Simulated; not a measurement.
## Nb_Al in AlN (F-43m), charge 0

One charge state (0) of a substitutional impurity in AlN (F-43m), run in a cell of 54 host atoms with 1 Al taken out and 1 Nb put in.

Calculated with an electronic-structure code; plane-wave PAW DFT, r2SCAN; relaxation and single points of a defect supercell.

### Step 1. Starting point

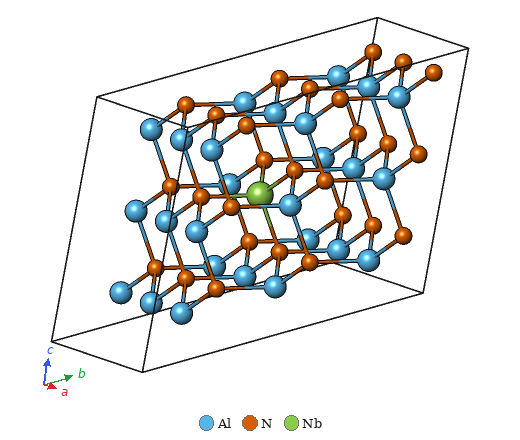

The starting structure, seen slightly off an axis (aluminium blue, nitrogen orange, niobium green).

The cell holds 54 atoms: 26 Al, 27 N and 1 Nb. Cell: a = 9.269 Å, b = 9.269 Å, c = 9.269 Å, α = 60.0°, β = 60.0°, γ = 60.0°. It derives from AlN (space group F-43m). Nearest the centre at fractional (0.333, 0.667, 0.667): Nb35 at 0.00 Å, N34 at 1.89 Å, N30 at 1.89 Å, N18 at 1.89 Å, N36 at 1.89 Å, Al23 at 3.09 Å, Al31 at 3.09 Å, Al5 at 3.09 Å.

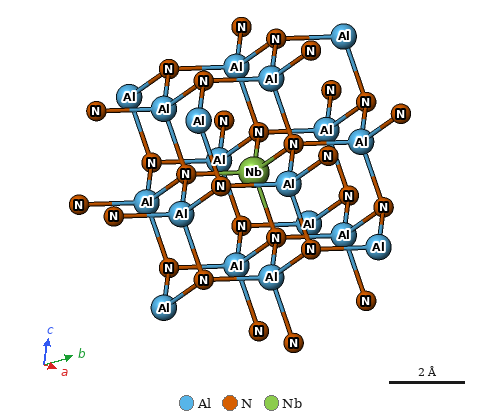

The atoms within 5 Å of the centre.

Coordinates:

```xyz
54
Lattice="0.0000 6.5542 6.5542 6.5542 0.0000 6.5542 6.5542 6.5542 0.0000" Properties=species:S:1:pos:R:3 pbc="T T T"
Al    0.0000    0.0000    0.0000
N     1.0924    1.0924    1.0924
Al    2.1847    2.1847    0.0000
N     3.2771    3.2771    1.0924
Al    4.3695    4.3695    0.0000
N     5.4618    5.4618    1.0924
Al    2.1847    0.0000    2.1847
N     3.2771    1.0924    3.2771
Al    4.3695    2.1847    2.1847
N     5.4618    3.2771    3.2771
Al    6.5542    4.3695    2.1847
N     7.6466    5.4618    3.2771
Al    4.3695    0.0000    4.3695
N     5.4618    1.0924    5.4618
Al    6.5542    2.1847    4.3695
N     7.6466    3.2771    5.4618
Al    8.7389    4.3695    4.3695
N     9.8313    5.4618    5.4618
Al    0.0000    2.1847    2.1847
N     1.0924    3.2771    3.2771
Al    2.1847    4.3695    2.1847
N     3.2771    5.4618    3.2771
Al    4.3695    6.5542    2.1847
N     5.4618    7.6466    3.2771
Al    2.1847    2.1847    4.3695
N     3.2771    3.2771    5.4618
Al    4.3695    4.3695    4.3695
N     5.4618    5.4618    5.4618
Al    6.5542    6.5542    4.3695
N     7.6466    7.6466    5.4618
Al    4.3695    2.1847    6.5542
N     5.4618    3.2771    7.6466
Al    6.5542    4.3695    6.5542
N     7.6466    5.4618    7.6466
Nb    8.7389    6.5542    6.5542
N     9.8313    7.6466    7.6466
Al    0.0000    4.3695    4.3695
N     1.0924    5.4618    5.4618
Al    2.1847    6.5542    4.3695
N     3.2771    7.6466    5.4618
Al    4.3695    8.7389    4.3695
N     5.4618    9.8313    5.4618
Al    2.1847    4.3695    6.5542
N     3.2771    5.4618    7.6466
Al    4.3695    6.5542    6.5542
N     5.4618    7.6466    7.6466
Al    6.5542    8.7389    6.5542
N     7.6466    9.8313    7.6466
Al    4.3695    4.3695    8.7389
N     5.4618    5.4618    9.8313
Al    6.5542    6.5542    8.7389
N     7.6466    7.6466    9.8313
Al    8.7389    8.7389    8.7389
N     9.8313    9.8313    9.8313
```

Screening for the image-charge correction: ε∞ = 4.64, ε0 = 8.51, computed on the host (DFPT, PBEsol, on the r2SCAN cell), and a cell off the functional's own equilibrium shifts the ionic part.

The cell's shortest repeat is 9.3 Å.

The total moment is held at 2 μB.

### Step 2. Relaxing the atoms, r2SCAN

Random displacements of about 0.05 Å break the site symmetry at the start, so that the relaxation can reach a distorted minimum if there is one. Forces are taken at one point at (¼, ¼, ¼). The moment is locked at 2 μB to get this spin state; other moments, where tried, are runs of their own.

q0_M2.relax/input.yaml reads:

```yaml
crystal:
  lattice:
    - [0.0, 6.55418986, 6.55418986]
    - [6.55418986, 0.0, 6.55418986]
    - [6.55418986, 6.55418986, 0.0]
  atoms:
    - { symbol: Al, position: [0.0, 0.0, 0.0] }
    - { symbol: "N", position: [0.08333333, 0.08333333, 0.08333333] }
    - { symbol: Al, position: [0.0, 0.0, 0.33333333] }
    - { symbol: "N", position: [0.08333333, 0.08333333, 0.41666667] }
    - { symbol: Al, position: [0.0, 0.0, 0.66666667] }
    - { symbol: "N", position: [0.08333333, 0.08333333, 0.75] }
    - { symbol: Al, position: [0.0, 0.33333333, 0.0] }
    - { symbol: "N", position: [0.08333333, 0.41666667, 0.08333333] }
    - { symbol: Al, position: [0.0, 0.33333333, 0.33333333] }
    - { symbol: "N", position: [0.08333333, 0.41666667, 0.41666667] }
    - { symbol: Al, position: [0.0, 0.33333333, 0.66666667] }
    - { symbol: "N", position: [0.08333333, 0.41666667, 0.75] }
    - { symbol: Al, position: [0.0, 0.66666667, 0.0] }
    - { symbol: "N", position: [0.08333333, 0.75, 0.08333333] }
    - { symbol: Al, position: [0.0, 0.66666667, 0.33333333] }
    - { symbol: "N", position: [0.08333333, 0.75, 0.41666667] }
    - { symbol: Al, position: [0.0, 0.66666667, 0.66666667] }
    - { symbol: "N", position: [0.08333333, 0.75, 0.75] }
    - { symbol: Al, position: [0.33333333, 0.0, 0.0] }
    - { symbol: "N", position: [0.41666667, 0.08333333, 0.08333333] }
    - { symbol: Al, position: [0.33333333, 0.0, 0.33333333] }
    - { symbol: "N", position: [0.41666667, 0.08333333, 0.41666667] }
    - { symbol: Al, position: [0.33333333, 0.0, 0.66666667] }
    - { symbol: "N", position: [0.41666667, 0.08333333, 0.75] }
    - { symbol: Al, position: [0.33333333, 0.33333333, 0.0] }
    - { symbol: "N", position: [0.41666667, 0.41666667, 0.08333333] }
    - { symbol: Al, position: [0.33333333, 0.33333333, 0.33333333] }
    - { symbol: "N", position: [0.41666667, 0.41666667, 0.41666667] }
    - { symbol: Al, position: [0.33333333, 0.33333333, 0.66666667] }
    - { symbol: "N", position: [0.41666667, 0.41666667, 0.75] }
    - { symbol: Al, position: [0.33333333, 0.66666667, 0.0] }
    - { symbol: "N", position: [0.41666667, 0.75, 0.08333333] }
    - { symbol: Al, position: [0.33333333, 0.66666667, 0.33333333] }
    - { symbol: "N", position: [0.41666667, 0.75, 0.41666667] }
    - { symbol: Nb, position: [0.33333333, 0.66666667, 0.66666667], spin: 2.0 }
    - { symbol: "N", position: [0.41666667, 0.75, 0.75] }
    - { symbol: Al, position: [0.66666667, 0.0, 0.0] }
    - { symbol: "N", position: [0.75, 0.08333333, 0.08333333] }
    - { symbol: Al, position: [0.66666667, 0.0, 0.33333333] }
    - { symbol: "N", position: [0.75, 0.08333333, 0.41666667] }
    - { symbol: Al, position: [0.66666667, 0.0, 0.66666667] }
    - { symbol: "N", position: [0.75, 0.08333333, 0.75] }
    - { symbol: Al, position: [0.66666667, 0.33333333, 0.0] }
    - { symbol: "N", position: [0.75, 0.41666667, 0.08333333] }
    - { symbol: Al, position: [0.66666667, 0.33333333, 0.33333333] }
    - { symbol: "N", position: [0.75, 0.41666667, 0.41666667] }
    - { symbol: Al, position: [0.66666667, 0.33333333, 0.66666667] }
    - { symbol: "N", position: [0.75, 0.41666667, 0.75] }
    - { symbol: Al, position: [0.66666667, 0.66666667, 0.0] }
    - { symbol: "N", position: [0.75, 0.75, 0.08333333] }
    - { symbol: Al, position: [0.66666667, 0.66666667, 0.33333333] }
    - { symbol: "N", position: [0.75, 0.75, 0.41666667] }
    - { symbol: Al, position: [0.66666667, 0.66666667, 0.66666667] }
    - { symbol: "N", position: [0.75, 0.75, 0.75] }
  host:
    repeats: [3, 3, 3]
    atoms:
      - { symbol: Al, position: [0.0, 0.0, 0.0] }
      - { symbol: "N", position: [0.25, 0.25, 0.25] }
basis:
  ecutwfc: 500
  xc_grid: 2
hamiltonian:
  xc: r2scan
  pseudopotentials: { kind: paw, paw: { folder: soft_1 } }
kpoints:
  mp_grid: { grid: [1, 1, 1], shift: [0.25, 0.25, 0.25] }
magnetization:
  spin_polarized: true
  initial_magnetization: 2
  spin_locking: { lock_magnetization: hard }
scf:
  occupations: { method: fixed }
  max_iter: 80
output:
  forces: true
  charged_corrections:
    epsilon: 4.64
    static_epsilon: 8.51
    defect_position: [0.333333, 0.666667, 0.666667]
relax:
  f_tol: 0.02
  max_steps: 80
  random_displacement: { amplitude: 0.05, seed: 3542 }
checkpoint:
  write: "../q0_M2.relax.run"
  compress: false
  write_wavefunctions: true
  write_every: 100000
```

On the command line:

```
$ dft run input.yaml --threads 4 --pin off --max-ram 7536MiB --backend cpu --events-out ev --progress --plain --runs-dir out
```

Numbers of over 12 decimals in the logs are rounded to 6 here.

What it wrote:

```text
[... repeated set-up lines and file paths are left out, and long positions are rounded to six places ...]
Warning: This run holds its total moment fixed (magnetization.spin_locking.lock_magnetization: hard) and mixes its density by anderson or broyden (scf.mixing.algorithm, typed or taken by auto). [...]
Engine: dft, aarch64-unknown-linux-gnu
Pseudopotentials: kind: paw
Pseudopotential: Al, paw, valence charge 3, recommended cutoff 500 eV (meta_gga), soft_1/Al.paw
Pseudopotential: N, paw, valence charge 5, recommended cutoff 500 eV (meta_gga), soft_1/N.paw
Pseudopotential: Nb, paw, valence charge 13, recommended cutoff 500 eV (meta_gga), soft_1/Nb.paw
Functional definition: r2SCAN
  parameter k0 = 0.174
  parameter k1 = 0.065
  parameter a1 = 4.9479
  exchange = r2scan_x(k0 = k0, k1 = k1, a1 = a1)
  correlation = r2scan_c
Crystal: 54 atoms, lattice volume = 563.102 Å³
Basis set: ecut = 500 eV, 14331 PW (Γ), exchange–correlation on 144×144×144 points (8 copies of the dense FFT grid, shifted against one another)
Bands: 168, of which v1, the nominal top of the filled ones, is band 113 counted from 1 (112 counted from 0)
Symmetry: 1 space group operations
k-points: 1
Non-local potential: Al, projectors of the file, l = 0: 2, l = 1: 2, l = 2: 1
Non-local potential: N, projectors of the file, l = 0: 2, l = 1: 2, l = 2: 1
Non-local potential: Nb, projectors of the file, l = 0: 3, l = 1: 2, l = 2: 2, l = 3: 1
PAW form: soft (Blöchl's): semilocal exchange-correlation on the pseudo side does not see the compensation charge
PAW frozen core: Al, regenerated for the run's functional (the file was generated under x = pbe(κ = 0.804, μ = 0.219515), c = pbe(β = 0.066725))
PAW frozen core: N, regenerated for the run's functional (the file was generated under x = pbe(κ = 0.804, μ = 0.219515), c = pbe(β = 0.066725))
PAW frozen core: Nb, regenerated for the run's functional (the file was generated under x = pbe(κ = 0.804, μ = 0.219515), c = pbe(β = 0.066725))
PAW one-centre angular grid: Al, 302 points (default); XC on 160 Gauss nodes
PAW one-centre angular grid: N, 302 points (default); XC on 160 Gauss nodes
PAW one-centre angular grid: Nb, 590 points (default); XC on 160 Gauss nodes
Initial density: superposition of atomic densities (chi_scale 0.1, normalization cell, long waves kept (reshape's long-wave potential 0.20 eV rms))
Starting moments: Σ|m| = 2 μB on 1 of 54 sites
Initial wavefunctions: pseudopotential atomic-orbital guess
Functional: x = r2scan, c = r2scan; τ floored in thin density (d = 2e-4 eV/Å³)
SCF iter   1: F=—  HF=-29109.907208 eV  |F-HF|=—  |Δ(HF+E_count)|=         —  Δρ=6.84e-2 (↑6.78e-2 ↓6.84e-2)  dr2=1.29e2  dr2_τ=3.78e0  dr2_m=4.66e-1  M=2.000 μB ∫|m|=2.099 μB  β_m=1.20  ethr=3.10e-3  ⟨swp⟩=4.0  Hψ=1090  notcnv=0  defer=101
preconditioner: auto → Resta (q_TF=auto, 2.343 Å⁻¹)  ε∞=3.4  [insulator: Δε(μ)=0.702 eV  Ē_g=14.930 eV  n_scr=112 (ndim 8)  ℏωp=23.1 eV  f_vac=0.000  ε∞_Penn≈3.4]
spin=Collinear: Resta preconditioning applied to the charge; magnetization (m = ρ↑ − ρ↓) channel mixes plain (no charge-response kernel on spin).
SCF iter   2: F=—  HF=-29085.392422 eV  |F-HF|=—  |Δ(HF+E_count)|=    2.45e1  Δρ=3.56e-2 (↑3.55e-2 ↓3.56e-2)  dr2=3.65e1  dr2_τ=2.82e-1  dr2_m=2.15e-3  M=2.000 μB ∫|m|=2.131 μB  β_m=1.20  ethr=3.10e-3  ⟨swp⟩=3.0  Hψ=592  notcnv=0  defer=104  κ⁻¹=1.0e0(r=1)
SCF iter   3: F=—  HF=-29081.049011 eV  |F-HF|=—  |Δ(HF+E_count)|=    4.34e0  Δρ=1.77e-2 (↑1.76e-2 ↓1.77e-2)  dr2=4.30e0  dr2_τ=5.03e-2  dr2_m=2.08e-2  M=2.000 μB ∫|m|=2.127 μB  β_m=1.20  ethr=3.10e-3  ⟨swp⟩=3.0  Hψ=467  notcnv=0  defer=106  κ⁻¹=7.0e-2(r=2)
SCF iter   4: F=—  HF=-29081.642733 eV  |F-HF|=—  |Δ(HF+E_count)|=   5.94e-1  Δρ=1.22e-2 (↑1.22e-2 ↓1.20e-2)  dr2=1.70e0  dr2_τ=2.46e-2  dr2_m=3.36e-3  M=2.000 μB ∫|m|=2.154 μB  β_m=1.20  ethr=1.90e-3  ⟨swp⟩=2.0  Hψ=364  notcnv=0  defer=103  κ⁻¹=6.3e-3(r=3)
SCF iter   5: F=—  HF=-29081.721851 eV  |F-HF|=—  |Δ(HF+E_count)|=   7.91e-2  Δρ=3.51e-3 (↑3.51e-3 ↓3.50e-3)  dr2=1.52e-1  dr2_τ=7.57e-3  dr2_m=1.34e-2  M=2.000 μB ∫|m|=2.197 μB  β_m=1.20  ethr=7.50e-4  ⟨swp⟩=3.5  Hψ=474  notcnv=0  defer=106  κ⁻¹=2.9e-3(r=4)
SCF iter   6: F=—  HF=-29081.793759 eV  |F-HF|=—  |Δ(HF+E_count)|=   7.19e-2  Δρ=2.02e-3 (↑2.02e-3 ↓1.31e-3)  dr2=7.43e-2  dr2_τ=1.45e-3  dr2_m=5.25e-3  M=2.000 μB ∫|m|=2.175 μB  β_m=1.20  ethr=6.70e-5  ⟨swp⟩=2.0  Hψ=587  notcnv=0  defer=105  κ⁻¹=3.5e-4(r=5)
SCF iter   7: F=—  HF=-29081.801419 eV  |F-HF|=—  |Δ(HF+E_count)|=   7.66e-3  Δρ=9.40e-4 (↑9.40e-4 ↓6.85e-4)  dr2=1.14e-2  dr2_τ=1.86e-4  dr2_m=5.04e-4  M=2.000 μB ∫|m|=2.160 μB  β_m=1.20  ethr=3.29e-5  ⟨swp⟩=3.0  Hψ=476  notcnv=0  defer=106  κ⁻¹=5.1e-5(r=6)
SCF iter   8: F=—  HF=-29081.803086 eV  |F-HF|=—  |Δ(HF+E_count)|=   1.67e-3  Δρ=4.70e-4 (↑4.60e-4 ↓4.70e-4)  dr2=2.60e-3  dr2_τ=4.22e-5  dr2_m=8.65e-6  M=2.000 μB ∫|m|=2.154 μB  β_m=1.20  ethr=5.06e-6  ⟨swp⟩=3.0  Hψ=477  notcnv=0  defer=106  κ⁻¹=1.3e-5(r=7)
SCF iter   9: F=—  HF=-29081.803590 eV  |F-HF|=—  |Δ(HF+E_count)|=   5.04e-4  Δρ=1.78e-4 (↑1.76e-4 ↓1.78e-4)  dr2=4.08e-4  dr2_τ=5.88e-6  dr2_m=9.61e-6  M=2.000 μB ∫|m|=2.152 μB  β_m=1.20  ethr=1.15e-6  ⟨swp⟩=2.0  Hψ=564  notcnv=0  defer=106  κ⁻¹=3.5e-6(r=8)
[...]
relax step   5: F+E_penalty+E_count = -29084.50823189 eV  Δ(F+E_penalty+E_count) = +1.487e-2 eV  max|allowed force component| = 3.717e-1 eV/Å  Δτ_max = 0.1395 Å  (10 SCF iters, dr2 threshold 2.11e-6 eV, rejected (line search))
relax step   6: F+E_penalty+E_count = -29084.53460347 eV  Δ(F+E_penalty+E_count) = -1.150e-2 eV  max|allowed force component| = 5.276e-2 eV/Å  Δτ_max = 0.0341 Å  (11 SCF iters, accepted)
relax step   7: F+E_penalty+E_count = -29084.53531865 eV  Δ(F+E_penalty+E_count) = -7.152e-4 eV  max|allowed force component| = 5.955e-2 eV/Å  Δτ_max = 0.0779 Å  (11 SCF iters, accepted)
relax step   8: F+E_penalty+E_count = -29084.53344573 eV  Δ(F+E_penalty+E_count) = +1.873e-3 eV  max|allowed force component| = 7.126e-2 eV/Å  Δτ_max = 0.0202 Å  (9 SCF iters, rejected (line search))
[...]
relax step   9: F+E_penalty+E_count = -29084.53674592 eV  Δ(F+E_penalty+E_count) = -1.427e-3 eV  max|allowed force component| = 1.580e-2 eV/Å  Δτ_max = 0.0098 Å  (9 SCF iters, accepted)
NSCF: frozen V_eff on 1 k-points
the band table was solved once a step of the walk had ended and its energy, with any forces and stress, was formed, with the checks that follow a solve (1914 applications of the Hamiltonian). They found nothing against the state; [...]
iter 1 solved again at ethr=1.05e-11 eV; its pass at ethr=3.10e-3 eV (dr2=2.37e-8 eV) is discarded
SCF iter   1: F=—  HF=-29084.536746 eV  |F-HF|=—  |Δ(HF+E_count)|=         —  Δρ=1.46e-6 (↑1.46e-6 ↓1.38e-6)  dr2=2.37e-8  dr2_τ=3.15e-10  dr2_m=1.12e-10  M=2.000 μB ∫|m|=2.154 μB  β_m=1.20  ethr=1.05e-11  ⟨swp⟩=1.0  Hψ=940  notcnv=0
SCF iter   2: F=-29084.536746 eV  HF=-29084.536746 eV  |F-HF|=7.02e-9  |Δ(HF+E_count)|=   5.69e-9  Δρ=1.06e-6 (↑1.06e-6 ↓1.04e-6)  dr2=1.33e-8  dr2_τ=1.61e-10  dr2_m=6.45e-12  M=2.000 μB ∫|m|=2.154 μB  ethr=1.05e-11  ⟨swp⟩=2.5  Hψ=572  notcnv=0
SCF 10 converged in 2 iterations: F = -29084.536746 eV  dr2 = 1.33e-8
NSCF: frozen V_eff on 1 k-points
the band table was solved once a step of the walk had ended and its energy, with any forces and stress, was formed, with the checks that follow a solve (1323 applications of the Hamiltonian). They found nothing against the state; [...]
SCF converged after 2 iterations
Stability not checked: this state was not tested for a lower state beside it, because the mixer in use, unlike msr1, does not test its closes by its own steps (another_mixer; see scf.mixing.algorithm and scf.lower_state_search)
Magnetization: 2.0000 μB (114.0000 up, 112.0000 down)
Absolute magnetization: 2.1587 μB (∫|ρ↑−ρ↓|, with the PAW one-centre terms)
Spin contamination: 0.0079 ħ² per cell (⟨S²⟩ above its minimum at these occupations)
Per-site moments (μB) at R_I (Å): [(0.000232023, 0.779717), (-1.9801522123322935e-5, 0.780067), (0.000227435, 0.780086), [... 51 left out ...]
Free energy (F): -29084.536746 eV
Harris-Foulkes:  -29084.536746 eV  (|F-HF|=7.02e-9)
Internal energy: -29084.536746 eV  (E = F + TS)
E sigma→0 (E₀):  -29084.536746 eV
Fermi energy:    10.651321 (↑ 10.651321, ↓ 7.004038) eV
--- Per-component energies (eV) ---
  E_band       = 193.420802
  E_kinetic    = 4627.751205
  E_local      = -6929.931991  (includes V_loc(G=0)·N_el)
  E_nonlocal   = 1266.483141
  E_hartree    = 2603.569737
  E_xc         = -2726.494809
  E_vxc        = -3375.549851  (∫ρ·V_xc dr)
  E_paw        = -18962.253355  (= ΣΔE_a)
  E_vpaw       = -784.650524  (= ΣTr[D̂ρ^β])
  E_aug_tail   = -0.000131  (compensation charges beyond the density's cutoff)
  E_vtau       = 182.179421  (kinetic-family band-sum trace: ∫τ·v_τ [+ j·A + Jᵃ·Aᵃ] dr)
  E_ewald      = -8961.107052
  E_core_change = -2.553490  (= ΣΔE_core)
  E_smearing   = -0.000000  (= −TS)
  E_closure    = 0.000000  (closes the sum)
  Σ components = -29084.536746   (vs F -29084.536746, Δ=0.00e0)
--- Forces (eV/Å), atoms counted from 1 ---
  atom   1  Al    -0.00357174    -0.00106015    -0.00217483
  atom   2  N      0.00031570     0.00169112     0.00096055
  [... 2 atoms left out ...]
  atom   5  Al    -0.00165745    -0.00110967    -0.00628214
  [... 7 atoms left out ...]
  atom  13  Al    -0.00705496    -0.00344058     0.00212116
  [... 4 atoms left out ...]
  atom  18  N     -0.00691988    -0.00318794    -0.00331732
  [... 4 atoms left out ...]
  atom  23  Al     0.01585450    -0.00573422     0.00929695
  [... 6 atoms left out ...]
  atom  30  N      0.00084638     0.00100190    -0.00160878
  atom  31  Al     0.01248645     0.00772058    -0.00742001
  [... 2 atoms left out ...]
  atom  34  N      0.00198809    -0.00529365    -0.00042407
  atom  35  Nb     0.00390413     0.00131643    -0.00554245
  atom  36  N      0.00038305     0.00988802     0.00587193
  [... 16 atoms left out ...]
  atom  53  Al    -0.00671300     0.01183877     0.01095449
  [... 1 atom left out ...]
  max |Σ_I F_I| component: 1.12e-2 eV/Å
--- Band table (eV) ---
  k-point 0 ↑: bands = ["-46.7478", "-22.4748", "-22.4643", "-22.4590", [... 160 left out ...] "18.4605", "18.6215", "18.6337", "18.6428"]
  k-point 0 ↓: bands = ["-45.6882", "-21.3302", "-21.2287", "-21.1118", [... 160 left out ...] "18.5368", "18.6857", "18.6929", "18.7013"]
--- Relaxed structure (9 steps of the walk, 7 accepted, 0 SCFs on fresh bases) ---
  F+E_penalty+E_count = -29084.53674592 eV   max|allowed force component| = 1.580e-2 eV/Å
  atoms:
    - { symbol: Al, position: [0.000288, 0.000243, -0.000783] }
    - { symbol: N, position: [0.083662, 0.083969, 0.082961] }
    [... 2 atoms left out ...]
    - { symbol: Al, position: [-0.004770, 0.004960, 0.666535] }
    [... 7 atoms left out ...]
    - { symbol: Al, position: [-0.004955, 0.667601, 0.004169] }
    [... 4 atoms left out ...]
    - { symbol: N, position: [0.058570, 0.759070, 0.758129] }
    [... 4 atoms left out ...]
    - { symbol: Al, position: [0.334176, 0.001817, 0.665907] }
    [... 6 atoms left out ...]
    - { symbol: N, position: [0.425484, 0.393750, 0.757196] }
    - { symbol: Al, position: [0.334209, 0.667029, 0.000775] }
    [... 2 atoms left out ...]
    - { symbol: N, position: [0.425210, 0.757855, 0.394037] }
    - { symbol: Nb, position: [0.327475, 0.664652, 0.666060] }
    - { symbol: N, position: [0.423264, 0.756221, 0.754882] }
    [... 16 atoms left out ...]
    - { symbol: Al, position: [0.668570, 0.667146, 0.666030] }
    [... 1 atom left out ...]
```

Wall time 3.3 min (4 threads of Arm Neoverse V1, shared host); peak memory 1.9 GiB.

(Part 1 of 2 ends here.)

[Logs are printed without paths, hosts, clocks, repeated set-up lines and the standing remarks that a program may print on its own settings, such as how far it seeks lower states.]

[Hosts, paths, dates, database ids (printed as entryN), source tags and the programs' standing remarks are cut or masked in the printed files.]

[A defect's name tells the site on which it was built; relaxed atoms can leave that site.]

[For some hosts the program warned that the k-mesh of the response run may be too coarse for force constants and the static dielectric constant; such warnings are not shown here.]
